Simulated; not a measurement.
# Field-gradient calculation, with input and output: MgMn₄NiO₈ (part 1 of 2)

- system: MgMn₄NiO₈ (P-1, 14 atoms in the cell)
- method: DFT, PBE, plane-wave PAW, default files, scalar-relativistic, spin-polarised

The structure derives from a Materials Project entry. It belongs to a series of runs on one base structure; here: denser k-mesh and wider smearing, since the run found no gap. Figures and captions count atoms from 1; the log counts them from 0 in places.

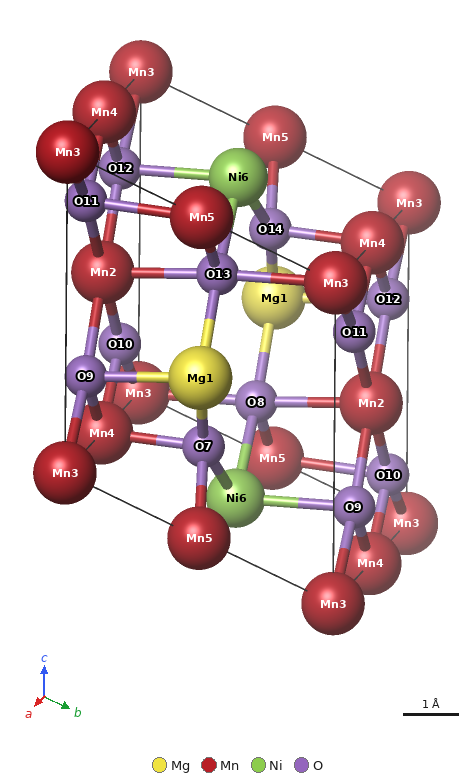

The structure as given in the input (ball-and-stick view of the cell of the calculation, seen slightly off an axis; atoms are numbered from 1 in the order of the input).

**Results in brief**

| quantity | value |
| --- | --- |
| outcome | converged |
| space group (tolerance 0.01 Å) | P-1 (2) |
| electrons treated | 136 |
| free energy | −27900.6150 eV |
| Fermi energy | 10.247 eV |
| net moment of the cell | 13.86 μB |
| integrated absolute moment | 17.34 μB |
| pressure | −4.82 GPa |
| field gradient V_zz (10²¹ V/m²) | Mg −0.97, Mn −1.67, Mn −2.29, Mn −1.51, Mn 1.62, Ni −3.91, O 3.11, O 2.00 (the first 8 of 14 sites) |
| largest force (length of the vector) | 0.439 eV/Å |
| hardware | 1 thread of Arm Neoverse V2, 24 GiB of memory available, shared host |
| wall time | 24 min |
| peak memory | 2.6 GiB |

**Notes**

The electronic state found may not be the lowest one. Warnings of the run: another magnetic order may lie lower; the state was not tested for a lower one.

**The input**
```yaml
crystal:
  lattice:
    - [5.9444610325, 0.0, 0.0]
    - [-2.8718308661, 5.2758676015, 0.0]
    - [-0.2116016506, -3.3641187449, 4.9928390772]
  atoms:
    - { symbol: Mg, position: [0.0, 0.5, 0.5] }
    - { symbol: Mn, position: [0.5, 0.0, 0.5], spin: 4.0 }
    - { symbol: Mn, position: [0.0, 0.0, 0.0], spin: 4.0 }
    - { symbol: Mn, position: [0.5, 0.0, 0.0], spin: 4.0 }
    - { symbol: Mn, position: [0.0, 0.5, 0.0], spin: 4.0 }
    - { symbol: Ni, position: [0.5, 0.5, 0.0], spin: 2.0 }
    - { symbol: O, position: [0.741942, 0.444326, 0.199077] }
    - { symbol: O, position: [0.232724, 0.501594, 0.235131] }
    - { symbol: O, position: [0.734522, 0.003372, 0.235653] }
    - { symbol: O, position: [0.272477, 0.003379, 0.221607] }
    - { symbol: O, position: [0.727523, 0.996621, 0.778393] }
    - { symbol: O, position: [0.265478, 0.996628, 0.764347] }
    - { symbol: O, position: [0.767276, 0.498406, 0.764869] }
    - { symbol: O, position: [0.258058, 0.555674, 0.800923] }
magnetization:
  spin_polarized: true
kpoints:
  mp_grid: { grid: [7, 8, 7] }
scf:
  occupations: { method: fermi_dirac, width: 0.05 }
hamiltonian:
  xc: pbe
  pseudopotentials: { kind: paw }
output:
  forces: true
  stress: true
  populations: true
  efg:
    quadrupole_moments_barn: { Mg: 0.1994, Mn: 0.33, Ni: 0.162, O: -0.02558 }
    contact_densities: true
```

Launched with:
```bash
dft run input.yaml --threads 1 --pin off --max-ram 3072MiB --backend cpu --events-out ev --progress --plain --runs-dir out
```

**The program's output**
```
Engine: dft, aarch64-unknown-linux-gnu
Pseudopotentials: kind: paw
Pseudopotential: Mg, paw, valence charge 10, recommended cutoff 420 eV (normal), Mg.paw
Pseudopotential: Mn, paw, valence charge 15, recommended cutoff 420 eV (normal), Mn.paw
Pseudopotential: Ni, paw, valence charge 18, recommended cutoff 420 eV (normal), Ni.paw
Pseudopotential: O, paw, valence charge 6, recommended cutoff 420 eV (normal), O.paw
Functional definition: PBE
  parameter kappa = 0.804
  parameter beta = 0.06672455060314922
  exchange = pbe_x(kappa = kappa, mu = beta*pi^2/3)
  correlation = pbe_c(beta = beta)
Crystal: 14 atoms, lattice volume = 156.586 Å³
Basis set: ecut = 420 eV, 3053 PW (Γ), exchange–correlation on 80×90×90 points (8 copies of the dense FFT grid, shifted against one another)
Bands: 93, of which v1, the nominal top of the filled ones, is band 68 counted from 1 (67 counted from 0)
Symmetry: 2 space group operations
Space group: P-1 (ITA 2), of the structure as read, at distance tolerance 5.4e-5 Å
Magnetic group: BNS 2.4 (UNI 4), of the structure as read, at distance tolerance 5.4e-5 Å
k-points: 197 of 392
Non-local potential: Mg, projectors of the file, l = 0: 3, l = 1: 2, l = 2: 1
Non-local potential: Mn, projectors of the file, l = 0: 3, l = 1: 2, l = 2: 3, l = 3: 1
Non-local potential: Ni, projectors of the file, l = 0: 3, l = 1: 2, l = 2: 3, l = 3: 1
Non-local potential: O, projectors of the file, l = 0: 2, l = 1: 2, l = 2: 1
PAW form: soft (Blöchl's): semilocal exchange-correlation on the pseudo side does not see the compensation charge
PAW one-centre angular grid: Mg, 110 points (default); XC on 64 Gauss nodes
PAW one-centre angular grid: Mn, 590 points (default); XC on 64 Gauss nodes
PAW one-centre angular grid: Ni, 590 points (default); XC on 64 Gauss nodes
PAW one-centre angular grid: O, 110 points (default); XC on 64 Gauss nodes
Initial density: superposition of atomic densities (chi_scale 0.1, normalization cell, long waves kept (reshape's long-wave potential 0.08 eV rms))
Starting moments: Σ|m| = 18 μB on 5 of 14 sites
Initial wavefunctions: pseudopotential atomic-orbital guess
Functional: x = pbe(κ = 0.804, μ = 0.2195149727645171), c = pbe(β = 0.06672455060314922)
iter 1 solved again at ethr=2.29e-2 eV; its pass at ethr=1.00e-1 eV (dr2=3.11e1 eV) is discarded
SCF iter   1: F=—  HF=-27901.185244 eV  |F-HF|=—  |Δ(HF+E_count)|=         —  Δρ=9.14e-2 (↑9.14e-2 ↓8.84e-2)  dr2=3.05e1  dr2_m=3.23e0  M=16.792 μB ∫|m|=17.038 μB  β_m=0.30  ethr=2.29e-2  ⟨swp⟩=2.2  Hψ=179409  notcnv=0
Mixer restart at iter 1: flushing history
preconditioner: auto → Kerker (q_TF=auto, 2.665 Å⁻¹)  [metal: Δε(μ)=0.001 eV  Ē_g=11.091 eV  σ=0.050 eV  W_gap=0.00  n_scr=58 (ndim 8)  ℏωp=27.8 eV  f_vac=0.062  D(μ)=6.96/eV (n_scr^D=58)]
spin=Collinear: Kerker preconditioning applied to the charge; magnetization (m = ρ↑ − ρ↓) channel mixes plain (no charge-response kernel on spin).
SCF iter   2: F=—  HF=-27900.825669 eV  |F-HF|=—  |Δ(HF+E_count)|=   3.60e-1  Δρ=5.45e-2 (↑5.45e-2 ↓3.67e-2)  dr2=7.00e0  dr2_m=1.52e0  M=17.862 μB ∫|m|=18.053 μB  β_m=0.39  ethr=2.24e-2  ⟨swp⟩=2.8  Hψ=76031  notcnv=0  defer=9
SCF iter   3: F=—  HF=-27900.801820 eV  |F-HF|=—  |Δ(HF+E_count)|=   2.38e-2  Δρ=2.68e-2 (↑1.97e-2 ↓2.68e-2)  dr2=2.42e0  dr2_m=3.29e-1  M=17.487 μB ∫|m|=17.649 μB  β_m=0.44  ethr=5.15e-3  ⟨swp⟩=5.2  Hψ=88559  notcnv=0  defer=207
SCF iter   4: F=—  HF=-27900.728147 eV  |F-HF|=—  |Δ(HF+E_count)|=   7.37e-2  Δρ=1.17e-2 (↑1.05e-2 ↓1.17e-2)  dr2=9.77e-1  dr2_m=6.21e-2  M=17.736 μB ∫|m|=17.884 μB  β_m=0.54  ethr=1.78e-3  ⟨swp⟩=3.7  Hψ=77536  notcnv=0  defer=120
SCF iter   5: F=—  HF=-27900.613808 eV  |F-HF|=—  |Δ(HF+E_count)|=   1.14e-1  Δρ=7.69e-3 (↑7.69e-3 ↓4.77e-3)  dr2=3.57e-1  dr2_m=1.54e-2  M=17.604 μB ∫|m|=17.745 μB  β_m=0.74  ethr=7.18e-4  ⟨swp⟩=5.6  Hψ=91973  notcnv=0  defer=179
SCF iter   6: F=—  HF=-27900.591457 eV  |F-HF|=—  |Δ(HF+E_count)|=   2.24e-2  Δρ=5.05e-3 (↑3.51e-3 ↓5.05e-3)  dr2=1.29e-1  dr2_m=4.35e-3  M=17.676 μB ∫|m|=17.815 μB  β_m=0.76  ethr=2.62e-4  ⟨swp⟩=5.1  Hψ=92126  notcnv=0  defer=158
SCF iter   7: F=—  HF=-27900.584886 eV  |F-HF|=—  |Δ(HF+E_count)|=         —  Δρ=2.66e-3 (↑2.66e-3 ↓2.17e-3)  dr2=3.69e-2  dr2_m=2.96e-3  M=17.677 μB ∫|m|=17.814 μB  β_m=0.76  ethr=9.47e-5  ⟨swp⟩=4.0  Hψ=82152  notcnv=0  defer=159
Mixer restart at iter 7: flushing history
SCF iter   8: F=—  HF=-27900.590172 eV  |F-HF|=—  |Δ(HF+E_count)|=   5.29e-3  Δρ=1.32e-3 (↑1.32e-3 ↓9.62e-4)  dr2=1.79e-2  dr2_m=4.31e-4  M=17.651 μB ∫|m|=17.789 μB  β_m=0.82  ethr=2.72e-5  ⟨swp⟩=3.1  Hψ=80062  notcnv=0  defer=41
SCF iter   9: F=—  HF=-27900.592151 eV  |F-HF|=—  |Δ(HF+E_count)|=   1.98e-3  Δρ=1.37e-3 (↑1.37e-3 ↓8.31e-4)  dr2=1.26e-2  dr2_m=5.24e-4  M=17.673 μB ∫|m|=17.811 μB  β_m=0.91  ethr=1.32e-5  ⟨swp⟩=3.3  Hψ=74597  notcnv=0  defer=36
SCF iter  10: F=—  HF=-27900.594625 eV  |F-HF|=—  |Δ(HF+E_count)|=   2.47e-3  Δρ=7.54e-4 (↑7.54e-4 ↓7.39e-4)  dr2=3.65e-3  dr2_m=2.34e-4  M=17.662 μB ∫|m|=17.801 μB  β_m=0.88  ethr=9.25e-6  ⟨swp⟩=4.7  Hψ=84333  notcnv=0  defer=201
SCF iter  11: F=—  HF=-27900.595386 eV  |F-HF|=—  |Δ(HF+E_count)|=   7.61e-4  Δρ=6.31e-4 (↑6.31e-4 ↓4.54e-4)  dr2=1.32e-3  dr2_m=1.43e-4  M=17.653 μB ∫|m|=17.791 μB  β_m=0.86  ethr=2.68e-6  ⟨swp⟩=3.3  Hψ=81318  notcnv=0  defer=60
SCF iter  12: F=—  HF=-27900.595569 eV  |F-HF|=—  |Δ(HF+E_count)|=   1.83e-4  Δρ=8.37e-4 (↑4.61e-4 ↓8.37e-4)  dr2=1.54e-3  dr2_m=1.74e-4  M=17.671 μB ∫|m|=17.809 μB  β_m=0.71  ethr=9.71e-7  ⟨swp⟩=4.1  Hψ=85418  notcnv=0  defer=41
SCF iter  13: F=—  HF=-27900.595424 eV  |F-HF|=—  |Δ(HF+E_count)|=   1.45e-4  Δρ=4.06e-4 (↑4.06e-4 ↓1.19e-4)  dr2=2.54e-4  dr2_m=5.71e-5  M=17.664 μB ∫|m|=17.802 μB  β_m=0.67  ethr=9.71e-7  ⟨swp⟩=3.7  Hψ=70366  notcnv=0  defer=48
SCF iter  14: F=—  HF=-27900.595423 eV  |F-HF|=—  |Δ(HF+E_count)|=   6.70e-7  Δρ=8.63e-5 (↑6.13e-5 ↓8.63e-5)  dr2=3.30e-5  dr2_m=2.33e-6  M=17.664 μB ∫|m|=17.802 μB  β_m=0.67  ethr=1.87e-7  ⟨swp⟩=3.1  Hψ=70990  notcnv=0  defer=15
SCF iter  15: F=—  HF=-27900.595428 eV  |F-HF|=—  |Δ(HF+E_count)|=   4.66e-6  Δρ=5.00e-5 (↑3.06e-5 ↓5.00e-5)  dr2=7.39e-6  dr2_m=8.22e-7  M=17.663 μB ∫|m|=17.801 μB  β_m=0.79  ethr=2.43e-8  ⟨swp⟩=3.5  Hψ=69855  notcnv=0  defer=6
SCF iter  16: F=—  HF=-27904.741003 eV  |F-HF|=—  |Δ(HF+E_count)|=         —  Δρ=1.33e-1 (↑1.33e-1 ↓1.30e-1)  dr2=8.92e-3  dr2_m=2.49e1  M=13.878 μB ∫|m|=17.138 μB  β_m=1.00  ethr=5.43e-9  ⟨swp⟩=3.9  Hψ=73413  notcnv=0  defer=4
Mixer restart at iter 16: flushing history
SCF iter  17: F=—  HF=-27900.651447 eV  |F-HF|=—  |Δ(HF+E_count)|=    4.09e0  Δρ=1.12e-2 (↑3.80e-3 ↓1.12e-2)  dr2=2.02e-1  dr2_m=3.05e-2  M=13.900 μB ∫|m|=17.176 μB  β_m=0.79  ethr=3.68e-5  ⟨swp⟩=5.4  Hψ=115435  notcnv=0  defer=32
SCF iter  18: F=—  HF=-27900.724060 eV  |F-HF|=—  |Δ(HF+E_count)|=   7.26e-2  Δρ=1.78e-2 (↑1.78e-2 ↓5.85e-3)  dr2=4.96e-1  dr2_m=5.87e-2  M=13.854 μB ∫|m|=17.383 μB  β_m=0.45  ethr=3.68e-5  ⟨swp⟩=5.3  Hψ=100364  notcnv=0  defer=79  recentre
SCF iter  19: F=—  HF=-27900.624406 eV  |F-HF|=—  |Δ(HF+E_count)|=   9.97e-2  Δρ=6.24e-3 (↑1.08e-3 ↓6.24e-3)  dr2=3.75e-2  dr2_m=1.51e-2  M=13.881 μB ∫|m|=17.256 μB  β_m=0.65  ethr=3.68e-5  ⟨swp⟩=4.5  Hψ=97265  notcnv=0  defer=31
SCF iter  20: F=—  HF=-27900.615513 eV  |F-HF|=—  |Δ(HF+E_count)|=   8.89e-3  Δρ=1.82e-3 (↑1.82e-3 ↓3.94e-4)  dr2=5.22e-3  dr2_m=1.36e-3  M=13.853 μB ∫|m|=17.344 μB  β_m=0.76  ethr=2.76e-5  ⟨swp⟩=3.5  Hψ=73066  notcnv=0  defer=1
iter 21 solved again at ethr=3.78e-7 eV; its pass at ethr=3.84e-6 eV (dr2=5.14e-4 eV) is discarded
SCF iter  21: F=—  HF=-27900.614894 eV  |F-HF|=—  |Δ(HF+E_count)|=   6.19e-4  Δρ=3.24e-4 (↑3.24e-4 ↓2.48e-4)  dr2=5.19e-4  dr2_m=1.41e-5  M=13.857 μB ∫|m|=17.344 μB  β_m=0.69  ethr=3.78e-7  ⟨swp⟩=2.4  Hψ=134962  notcnv=0
SCF iter  22: F=—  HF=-27900.614848 eV  |F-HF|=—  |Δ(HF+E_count)|=   4.65e-5  Δρ=3.60e-4 (↑3.60e-4 ↓1.14e-4)  dr2=1.51e-4  dr2_m=4.26e-5  M=13.854 μB ∫|m|=17.336 μB  β_m=0.80  ethr=3.78e-7  ⟨swp⟩=3.6  Hψ=73442  notcnv=0
SCF iter  23: F=—  HF=-27900.614932 eV  |F-HF|=—  |Δ(HF+E_count)|=   8.39e-5  Δρ=2.55e-4 (↑2.55e-4 ↓7.88e-5)  dr2=7.45e-5  dr2_m=1.73e-5  M=13.857 μB ∫|m|=17.335 μB  β_m=0.79  ethr=1.11e-7  ⟨swp⟩=3.0  Hψ=69053  notcnv=0
SCF iter  24: F=—  HF=-27900.614952 eV  |F-HF|=—  |Δ(HF+E_count)|=   2.05e-5  Δρ=9.76e-5 (↑9.76e-5 ↓2.15e-5)  dr2=1.18e-5  dr2_m=3.14e-6  M=13.857 μB ∫|m|=17.334 μB  β_m=0.73  ethr=5.48e-8  ⟨swp⟩=4.0  Hψ=72432  notcnv=0
SCF iter  25: F=—  HF=-27900.614953 eV  |F-HF|=—  |Δ(HF+E_count)|=   1.50e-6  Δρ=2.18e-5 (↑2.18e-5 ↓1.13e-5)  dr2=1.75e-6  dr2_m=1.08e-7  M=13.857 μB ∫|m|=17.335 μB  β_m=0.83  ethr=8.71e-9  ⟨swp⟩=4.0  Hψ=77217  notcnv=0
SCF iter  26: F=—  HF=-27900.614954 eV  |F-HF|=—  |Δ(HF+E_count)|=   1.16e-7  Δρ=1.59e-5 (↑1.59e-5 ↓5.22e-6)  dr2=6.62e-7  dr2_m=8.41e-8  M=13.857 μB ∫|m|=17.335 μB  β_m=0.79  ethr=1.29e-9  ⟨swp⟩=3.0  Hψ=67871  notcnv=0
SCF iter  27: F=—  HF=-27900.614954 eV  |F-HF|=—  |Δ(HF+E_count)|=   1.68e-8  Δρ=5.19e-6 (↑5.19e-6 ↓2.92e-6)  dr2=1.56e-7  dr2_m=5.88e-9  M=13.857 μB ∫|m|=17.335 μB  β_m=0.78  ethr=4.87e-10  ⟨swp⟩=3.0  Hψ=70190  notcnv=0
SCF iter  28: F=—  HF=-27900.614954 eV  |F-HF|=—  |Δ(HF+E_count)|=   2.30e-8  Δρ=6.18e-6 (↑6.18e-6 ↓4.72e-6)  dr2=1.80e-7  dr2_m=9.66e-9  M=13.857 μB ∫|m|=17.335 μB  β_m=0.89  ethr=1.15e-10  ⟨swp⟩=3.1  Hψ=75687  notcnv=0
SCF iter  29: F=-27900.614954 eV  HF=-27900.614954 eV  |F-HF|=2.02e-8  |Δ(HF+E_count)|=   1.92e-9  Δρ=3.18e-6 (↑3.18e-6 ↓1.42e-6)  dr2=2.98e-8  dr2_m=2.78e-9  M=13.857 μB ∫|m|=17.335 μB  ethr=1.15e-10  ⟨swp⟩=2.1  Hψ=64192  notcnv=0
SCF 1 converged in 29 iterations: F = -27900.614954 eV  dr2 = 2.98e-8
  Residual-converged pass: ⟨swp⟩=2.8  Hψ=67763  notcnv=0  max |occ|·‖R‖ = 6.7e-6 eV (tolerance 6.7e-6 eV)  dr2=3.10e-8  dr2_m=3.15e-9  dr2_onsite=8.64e-9  max |Δocc| = 1.4e-10
  greatest PAW one-centre occupation: 1.003 electrons in one spin orbital (limit 2), on the Mn atom at site 1 (counted from 0), in its partial waves of l = 1
WARN: an SCF from ferrimagnetic starting moments (0.00, -4.21, -4.10, 4.00, 4.00, -2.00, 0.00, 0.00, 0.00, 0.00, 0.00, 0.00, 0.00, 0.00 Bohr magnetons, atom by atom) was not made, by what the run has read of turns of its moments that order reads lower: the deck asks for what bars it, or types moments that do (magnetization.spin_polarized, in the input reference, names some of the keys), or the run goes by scf.lower_state_search: light, the default, which as a rule tries one only behind a close that has lost an order of both signs, or on which an open d or half-filled 4f shell of a PAW file has lost a moment that was set nearer to Hund's than to what is left; or, under a Hubbard U, one that names an f shell that the input leaves bare beside given moments, or a larger moment for a shell of low spin that is given one. standard, with a start from the atoms, tries one behind each close (in a relaxation, ahead of its steps or at their end). To set out from that order, type those moments (crystal.atoms[].spin; where shells were raised to Hund's moment, beside crystal.symmetry.detect: false) under scf.lower_state_search: light. The bands of the close that named these starting moments, or of the one ahead of a search that led to it (under cold or Methfessel-Paxton smearing those of the Gaussian ahead of it) read a cost of -225.50 meV for the turn to them, carried on from a small turn (-225.50 by the pairs of d shells alone)
SCF converged after 29 iterations
Magnetization: 13.8571 μB (74.9285 up, 61.0715 down)
Absolute magnetization: 17.3401 μB (∫|ρ↑−ρ↓|, with the PAW one-centre terms)
Spin contamination: 2.0043 ħ² per cell (⟨S²⟩ above its minimum at these occupations)
Per-site moments (μB) at R_I (Å): [(-0.0036618807164534254, 0.8741767833488279), (3.84627846593744, 0.8790639429265473), (3.6868424716211936, 0.8450852039902411), (2.511385019965369, 0.7976634388037442), (3.125522193621792, 0.7995630820040958), (-1.4779862464311515, 0.8590749641701542), (-0.04443912934929794, 0.8047741661739706), (0.007215605862171508, 0.7995630820040958), (0.001937894972728231, 0.800501548351029), (0.12516755147186784, 0.7976634388037442), (0.125167551471868, 0.7976634388037445), (0.0019378949727280519, 0.8005015483510289), (0.007215605862171304, 0.799563082004096), (-0.04443912934929775, 0.8047741661739706)]
Free energy (F): -27900.614954 eV
```
